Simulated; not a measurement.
# C₂H₃ClGe: one molecule under many settings, part 2 of 2

Gaussian basis; the settings change from run to run.

## (7) CAM-B3LYP/aug-cc-pVTZ

This run has charge -1, multiplicity 2.

in.yaml reads:

```yaml
crystal:
  periodic: [false, false, false]
  atoms:
    - {symbol: Cl, position_ang: [-1.274080, -2.137499, 0.873293]}
    - {symbol: C, position_ang: [-0.377436, -0.799093, 0.321178]}
    - {symbol: C, position_ang: [0.900651, -0.493587, 0.210849]}
    - {symbol: Ge, position_ang: [-0.208209, 0.948993, -0.414589]}
    - {symbol: H, position_ang: [1.862078, -0.945941, 0.415944]}
    - {symbol: H, position_ang: [-0.438249, 2.181820, 0.463347]}
    - {symbol: H, position_ang: [-0.403455, 1.177107, -1.915721]}
basis:
  gaussian: {orbitals: aug-cc-pVTZ}
total_charge: -1
magnetization: {spin_polarized: true, initial_magnetization: 1}
hamiltonian: {xc: {name: CAM-B3LYP}}
output: {forces: true}
```

The run is started by

```console
$ dft run in.yaml --threads 2 --pin off --events-out ev --progress --plain --max-ram 4352MiB
```

What it wrote:

```text
Functional definition: CAM-B3LYP
  name "CAM-B3LYP"
  cite "Yanai, Tew & Handy, Chem. Phys. Lett. 393, 51 (2004) doi:10.1016/j.cplett.2004.06.011"
  cite "Iikura, Tsuneda, Yanai & Hirao, J. Chem. Phys. 115, 3540 (2001) doi:10.1063/1.1383587"
  cite "Becke, Phys. Rev. A 38, 3098 (1988) doi:10.1103/PhysRevA.38.3098"
  cite "Lee, Yang & Parr, Phys. Rev. B 37, 785 (1988) doi:10.1103/PhysRevB.37.785"
  cite "Vosko, Wilk & Nusair, Can. J. Phys. 58, 1200 (1980) doi:10.1139/p80-159"
  parameter alpha = 0.19
  parameter beta = 0.46
  parameter omega = 0.33/bohr
  parameter ac = 0.81
  # Exact exchange under (alpha + beta erf(omega r))/r, Becke's under what is left of 1/r.
  exchange = (1 - alpha - beta)*b88_x + beta*b88_x_sr(omega) + alpha*exact_x + beta*exact_x_lr(omega)
  correlation = (1 - ac)*vwn5_c + ac*lyp_c
1440 factors; their error is unknown
456 factors; integrals over basis functions are off by at most 3.3e-5 eV
mean field evaluation 1: about -71160.8841 eV, gradient 3.1e1 eV
mean field evaluation 2: about -71157.7140 eV, gradient 3.9e1 eV
mean field evaluation 4: about -71165.1547 eV, gradient 3.0e0 eV
mean field evaluation 8: about -71165.2406 eV, gradient 2.8e-1 eV
mean field evaluation 16: about -71165.4720 eV, gradient 1.1e-1 eV
mean field evaluation 32: about -71165.4754 eV, gradient 9.8e-4 eV
mean field evaluation 64: about -71165.1014 eV, gradient 2.3e0 eV
a density is far from that of the atoms, so the factors are made again for it
1628 factors; integrals over basis functions are off by at most 1.2e-3 eV
482 factors; integrals over basis functions are off by at most 2.9e-5 eV
mean field -71165.47585294 eV, -2615.2829999037 hartree, gradient 8.4e-6 eV, S^2 0.750612; 0 other end points of the search recorded, 0 dependent functions left out
the calculation of the forces begins
reference -71165.47597104 eV, -2615.2830042435 hartree; 33, 32 occupied and 237, 238 virtual orbitals, 1628 factors
Total energy: -71165.47597104 eV, -2615.2830042435 hartree
Atom 0 at    -1.274080    -2.137499     0.873293 Å, force    -0.400025    -0.920163     0.382748 eV/Å
Atom 1 at    -0.377436    -0.799093     0.321178 Å, force     0.634190     0.567836    -0.230531 eV/Å
Atom 2 at     0.900651    -0.493587     0.210849 Å, force    -0.378571    -0.246445     0.098541 eV/Å
Atom 3 at    -0.208209     0.948993    -0.414589 Å, force     0.029844     0.587279    -0.247580 eV/Å
Atom 4 at     1.862078    -0.945941     0.415944 Å, force    -0.003971     0.068909    -0.029159 eV/Å
Atom 5 at    -0.438249     2.181820     0.463347 Å, force     0.059839    -0.045261    -0.026204 eV/Å
Atom 6 at    -0.403455     1.177107    -1.915721 Å, force     0.058693    -0.012156     0.052186 eV/Å
Dipole moment:    -1.667042    -0.822049     0.322783 e Å
```

Run time: 4.4 min. Hardware: 2 threads of Arm Neoverse V1, shared host; peak memory 1.6 GiB.

Largest force 1.074 eV/Å, ⟨S²⟩ 0.751.

## (8) revPBE/STO-3G

Set apart from the defaults: coordinates scaled by 1.05, D4 dispersion.

in.yaml reads:

```yaml
crystal:
  periodic: [false, false, false]
  atoms:
    - {symbol: Cl, position_ang: [-1.337784, -2.244374, 0.916957]}
    - {symbol: C, position_ang: [-0.396308, -0.839047, 0.337236]}
    - {symbol: C, position_ang: [0.945684, -0.518267, 0.221391]}
    - {symbol: Ge, position_ang: [-0.218619, 0.996443, -0.435319]}
    - {symbol: H, position_ang: [1.955182, -0.993238, 0.436741]}
    - {symbol: H, position_ang: [-0.460161, 2.290911, 0.486514]}
    - {symbol: H, position_ang: [-0.423628, 1.235962, -2.011507]}
basis:
  gaussian: {orbitals: STO-3G}
hamiltonian: {xc: {name: revPBE}, dispersion: d4}
```

The command is unchanged.

What it wrote:

```text
Functional definition: revPBE
  name "revPBE"
  cite "Zhang & Yang, Phys. Rev. Lett. 80, 890 (1998) doi:10.1103/PhysRevLett.80.890"
  cite "Perdew, Burke & Ernzerhof, Phys. Rev. Lett. 77, 3865 (1996) doi:10.1103/PhysRevLett.77.3865"
  parameter kappa = 1.245
  parameter beta = 0.06672455060314922
  exchange = pbe_x(kappa = kappa, mu = beta*pi^2/3)
  correlation = pbe_c(beta = beta)
454 factors; integrals over basis functions are off by at most 3.6e-5 eV
mean field evaluation 1: about -69586.6202 eV, gradient 6.1e2 eV
mean field evaluation 2: about -70027.8229 eV, gradient 1.1e2 eV
mean field evaluation 4: about -70107.0521 eV, gradient 1.2e2 eV
mean field evaluation 8: about -70324.4689 eV, gradient 6.0e1 eV
mean field evaluation 16: about -70339.6402 eV, gradient 8.4e-5 eV
mean field evaluation 32: about -70328.0602 eV, gradient 1.6e0 eV
mean field -70339.64022838 eV, -2584.9341004725 hartree, gradient 8.4e-5 eV, S^2 0.000000; 2 other end points of the search recorded, 0 dependent functions left out
reference -70339.64025478 eV, -2584.9341014425 hartree; 32, 32 occupied and 8, 8 virtual orbitals, 454 factors
Total energy: -70340.08903817 eV, -2584.9505939278 hartree
```

Run time: 1.4 s. Hardware: 2 threads of Arm Neoverse V1, shared host.

## (9) HSE06/pcseg-2

in.yaml reads:

```yaml
crystal:
  periodic: [false, false, false]
  atoms:
    - {symbol: Cl, position_ang: [-1.274080, -2.137499, 0.873293]}
    - {symbol: C, position_ang: [-0.377436, -0.799093, 0.321178]}
    - {symbol: C, position_ang: [0.900651, -0.493587, 0.210849]}
    - {symbol: Ge, position_ang: [-0.208209, 0.948993, -0.414589]}
    - {symbol: H, position_ang: [1.862078, -0.945941, 0.415944]}
    - {symbol: H, position_ang: [-0.438249, 2.181820, 0.463347]}
    - {symbol: H, position_ang: [-0.403455, 1.177107, -1.915721]}
basis:
  gaussian: {orbitals: pcseg-2}
hamiltonian: {xc: {name: HSE06}}
```

Launched as before.

What it wrote:

```text
Functional definition: HSE06
  name "HSE06"
  cite "Heyd, Scuseria & Ernzerhof, J. Chem. Phys. 118, 8207 (2003) doi:10.1063/1.1564060"
  cite "Krukau, Vydrov, Izmaylov & Scuseria, J. Chem. Phys. 125, 224106 (2006) doi:10.1063/1.2404663"
  cite "Heyd & Scuseria, J. Chem. Phys. 120, 7274 (2004) doi:10.1063/1.1668634"
  cite "Ernzerhof & Perdew, J. Chem. Phys. 109, 3313 (1998) doi:10.1063/1.476928"
  cite "Perdew, Burke & Ernzerhof, Phys. Rev. Lett. 77, 3865 (1996) doi:10.1103/PhysRevLett.77.3865"
  parent pbe
  parameter a = 0.25
  parameter omega = 0.11/bohr
  # The whole range is PBE's own exchange, as in plane waves. The composition of these papers is wPBEh.
  exchange = pbe_x - a*pbe_x_sr(omega) + a*exact_x_sr(omega)
  correlation = pbe_c
1144 factors; their error is unknown
72 factors; integrals over basis functions are off by at most 5.1e-7 eV
mean field evaluation 1: about -71139.3836 eV, gradient 6.5e1 eV
mean field evaluation 2: about -71114.0976 eV, gradient 1.1e2 eV
mean field evaluation 4: about -71148.9687 eV, gradient 9.1e0 eV
mean field evaluation 8: about -71149.1838 eV, gradient 1.5e-1 eV
mean field evaluation 16: about -71149.4686 eV, gradient 1.8e-4 eV
mean field -71149.46864534 eV, -2614.6947458742 hartree, gradient 3.0e-5 eV, S^2 0.000000; 0 other end points of the search recorded, 0 dependent functions left out
reference -71149.46869240 eV, -2614.6947476037 hartree; 32, 32 occupied and 147, 147 virtual orbitals, 1144 factors
Total energy: -71149.46869240 eV, -2614.6947476037 hartree
```

It took 4.1 s on 2 threads of Arm Neoverse V1, shared host; peak memory 0.44 GiB.

## (10) wB97X/6-31G*

This run has multiplicity 3, high accuracy, the search for lower states set to light.

in.yaml: that of step 9 with these lines changed.

```diff
@@ -11,3 +11,7 @@
 basis:
-  gaussian: {orbitals: pcseg-2}
-hamiltonian: {xc: {name: HSE06}}
+  gaussian: {orbitals: "6-31G*"}
+magnetization: {spin_polarized: true, initial_magnetization: 2}
+hamiltonian: {xc: {name: wB97X}}
+accuracy: high
+scf: {lower_state_search: light}
+output: {forces: true}
```

The command is unchanged.

What it wrote:

```text
Functional definition: wB97X
  name "wB97X"
  cite "Chai & Head-Gordon, J. Chem. Phys. 128, 084106 (2008) doi:10.1063/1.2834918"
  cite "Becke, J. Chem. Phys. 107, 8554 (1997) doi:10.1063/1.475007"
  parameter omega = 0.3/bohr
  parameter cx = 0.157706
  parameter cx1 = 0.726479
  parameter cx2 = 1.04760
  parameter cx3 = -5.70635
  parameter cx4 = 13.2794
  parameter css1 = -4.33879
  parameter css2 = 18.2308
  parameter css3 = -31.7430
  parameter css4 = 17.2901
  parameter cos1 = 2.37031
  parameter cos2 = -11.3995
  parameter cos3 = 6.58405
  parameter cos4 = -3.78132
  # The coefficients of nought are those of the uniform gas.
  exchange = spin_sum(e_x_unif_sr(omega)*poly(b97_u_x, 1 - cx, cx1, cx2, cx3, cx4)) + cx*exact_x_sr(omega)
      + exact_x_lr(omega)
  correlation = spin_sum(e_c_pw_same_spin*poly(b97_u_same, 1, css1, css2, css3, css4))
      + integral(e_c_pw_opposite_spin*poly(b97_u_opposite, 1, cos1, cos2, cos3, cos4))
1872 factors; integrals over basis functions are off by at most 4.5e-9 eV
342 factors; integrals over basis functions are off by at most 1.9e-9 eV
mean field evaluation 1: about -71144.3923 eV, gradient 2.7e1 eV
mean field evaluation 2: about -71145.3012 eV, gradient 2.5e1 eV
mean field evaluation 4: about -71148.0532 eV, gradient 1.2e0 eV
mean field evaluation 8: about -71148.1431 eV, gradient 1.7e-1 eV
mean field evaluation 16: about -71148.1464 eV, gradient 4.8e-3 eV
mean field evaluation 32: about -71148.1464 eV, gradient 5.6e-6 eV
mean field evaluation 64: about -71148.1464 eV, gradient 1.1e-2 eV
mean field -71148.75166991 eV, -2614.6683975131 hartree, gradient 1.6e-8 eV, S^2 2.019128; 6 other end points of the search recorded, 0 dependent functions left out
the calculation of the forces begins
reference -71148.75166683 eV, -2614.6683973999 hartree; 33, 31 occupied and 57, 59 virtual orbitals, 1872 factors
Total energy: -71148.75166683 eV, -2614.6683973999 hartree
Atom 0 at    -1.274080    -2.137499     0.873293 Å, force     0.373301     0.298927    -0.120782 eV/Å
Atom 1 at    -0.377436    -0.799093     0.321178 Å, force   -10.672183    -2.255766     0.796569 eV/Å
Atom 2 at     0.900651    -0.493587     0.210849 Å, force    10.375202     2.098532    -0.734509 eV/Å
Atom 3 at    -0.208209     0.948993    -0.414589 Å, force    -0.187792    -0.016818     0.004356 eV/Å
Atom 4 at     1.862078    -0.945941     0.415944 Å, force    -0.003414     0.092156    -0.038969 eV/Å
Atom 5 at    -0.438249     2.181820     0.463347 Å, force     0.057622    -0.113683     0.034430 eV/Å
Atom 6 at    -0.403455     1.177107    -1.915721 Å, force     0.057264    -0.103348     0.058905 eV/Å
Dipole moment:     0.116254     0.320558    -0.133676 e Å
```

It took 2.7 min on 2 threads of Arm Neoverse V1, shared host; peak memory 0.94 GiB.

Largest force 10.937 eV/Å, dipole 1.76 D, ⟨S²⟩ 2.019.

## (11) The runs in one table

```
                level  charge  multiplicity  geometry  functions  energy (eV)     time
  B2GP-PLYP/def2-TZVP       0             1   relaxed        165   -71141.340     14 s
   wB97M-V/cc-pVTZ-DK       0             1   relaxed        179   -71788.655     77 s
      MP2/aug-pcseg-2       0             1   relaxed        270   -71103.173    7.5 s
   r2SCAN50/def2-SVPD       0             1   relaxed        129   -71144.903    6.5 s
         B97/def2-SVP       0             1   relaxed         93   -71143.465    4.3 s
CAM-B3LYP/aug-cc-pVTZ      -1             2   relaxed        270   -71165.476  4.4 min
        revPBE/STO-3G       0             1    scaled         40   -70340.089    1.4 s
        HSE06/pcseg-2       0             1   relaxed        179   -71149.469    4.1 s
         wB97X/6-31G*       0             3   relaxed         90   -71148.752  2.7 min
```

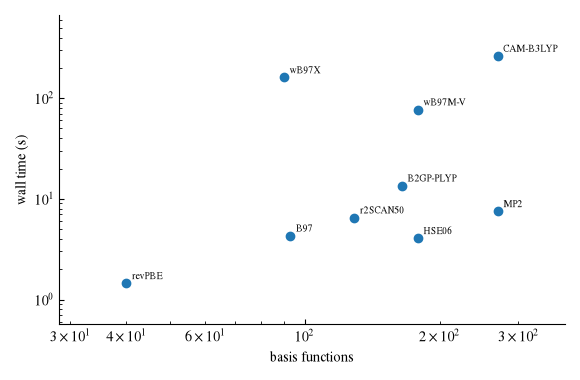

Wall time against the number of basis functions (shared host).

## (12) Outcome

This closing draws on all 2 parts.

```
                                         quantity                           value
                                             runs                               9
                                         quickest            revPBE/STO-3G, 1.4 s
                                          slowest  CAM-B3LYP/aug-cc-pVTZ, 4.4 min
spread of total energies, same state and geometry                        685.5 eV
                  dipole, same state and geometry                  1.34 to 1.82 D
```

In words: Run time spans a factor of 181, from revPBE/STO-3G to CAM-B3LYP/aug-cc-pVTZ. The jobs differ in tasks and options as well as level. The totals spread over 685 eV; they can't be compared across methods or bases. Some of these runs are scalar-relativistic and others not, which shifts the totals of all-electron atoms past neon by eV; core potentials, where a basis has them, take the core out of the total altogether. At the PBE0-D4/def2-TZVP geometry and in the same state, runs without warnings or point charges leave forces up to 0.69 eV/Å (B97/def2-SVP). At that geometry and state the dipole changes by 36 % between the lowest and highest value.
